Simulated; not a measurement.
Consider ZnCl2 (model structure).

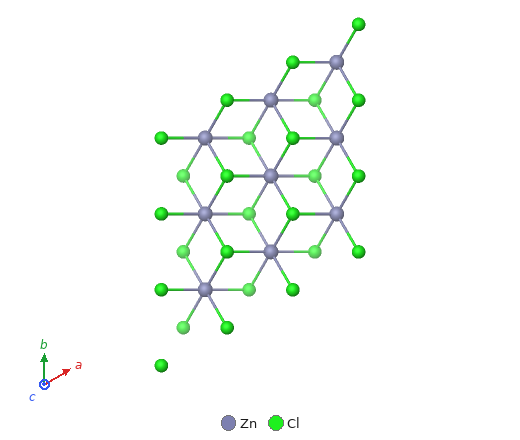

The structure (zinc blue, chlorine green). Bonds to atoms that aren't drawn are left out. 3×3×1 cells are drawn. Some periodic images of atoms are drawn too.

The cell holds 3 atoms: 1 Zn and 2 Cl. Its edges and angles: a = 3.601 Å, b = 3.599 Å, c = 17.740 Å, α = 90.0°, β = 90.0°, γ = 60.1°. All Cd replaced by Zn in a single layer of CdCl2. Vacuum lies along c.

```
Zn Cl
1.0
     3.60120    0.00465    0.00000
     1.79259    3.12086    0.00000
     0.00000    0.00000   17.74000
Zn Cl
1 2
Direct
  0.66717 0.66549 0.50000
  0.99999 0.99884 0.57710
  0.33435 0.33215 0.42290
```

Method: DFT, PBE, plane-wave PAW, default files, scalar-relativistic, independent-particle optical response without local fields. Run with response mesh 24×24×1, line width 0.15 eV, cutoff 420 eV, fixed occupations, geometry relaxed. Values taken over the cell's volume include its vacuum. Excitons and phonon-assisted transitions are missing, and so are local fields; PBE gaps are as a rule too small, which pulls the onset down and the polarisability up.

Q: What does the calculation give for the Im polarisability per area against photon energy?

Light drives vertical transitions, so the absorption sets in only above the least direct gap, 4.48 eV, apart from the broadening. The most distinct maxima of the Im polarisability per area, E ∥ x or y lie at 6.35, 7.55, 9.25, 10.20 and 11.25 eV, the highest at 7.55 eV. It passes 3 % of its top at 4.75 eV.

The Im polarisability per area, E ∥ x or y has structure finer than the step of the table below, so its rows give means over 1 eV, whole bins alone (the curve runs from 0 to 15 eV). Peaks (eV: height): 6.3: 4.41, 7.5: 4.86, 9.2: 2.67, 10.2: 2.87, 11.2: 2.30.

The Im polarisability per area, E ∥ x or y by photon energy; means over each step:

| photon energy (eV) | Im polarisability per area, E ∥ x or y (Å) |
| --- | --- |
| 3 | 0 |
| 4 | 0.00191 |
| 5 | 0.640 |
| 6 | 2.07 |
| 7 | 2.64 |
| 8 | 2.78 |
| 9 | 1.87 |
| 10 | 2.23 |
| 11 | 1.94 |
| 12 | 1.29 |
| 13 | 1.12 |
| 14 | 0.747 |

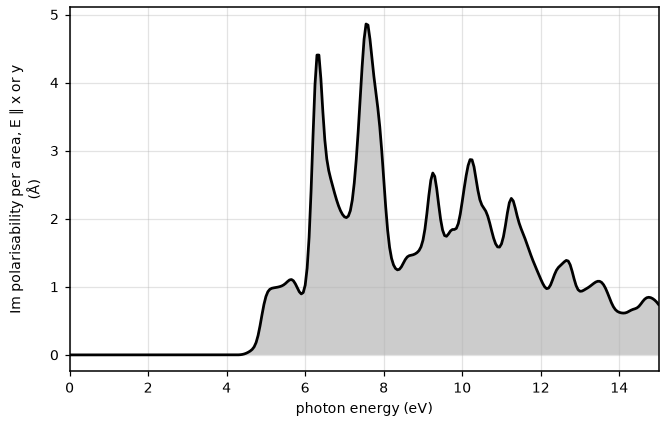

Im polarisability per area, E ∥ x or y, plotted against photon energy.

Cost of the run (SCF and optical response, PBE, ZnCl2, 3 atoms, k-mesh 7×7×1, cutoff 420 eV, dense mesh 24×24×1): 71 s of wall time on 4 threads of Arm Neoverse V2, shared host.

[Logs are printed without paths, hosts, clocks, repeated set-up lines and the standing remarks that a program may print on its own settings, such as how far it seeks lower states.]

[Hosts, paths, dates, database ids (printed as entryN), source tags and the programs' standing remarks are cut or masked in the printed files.]
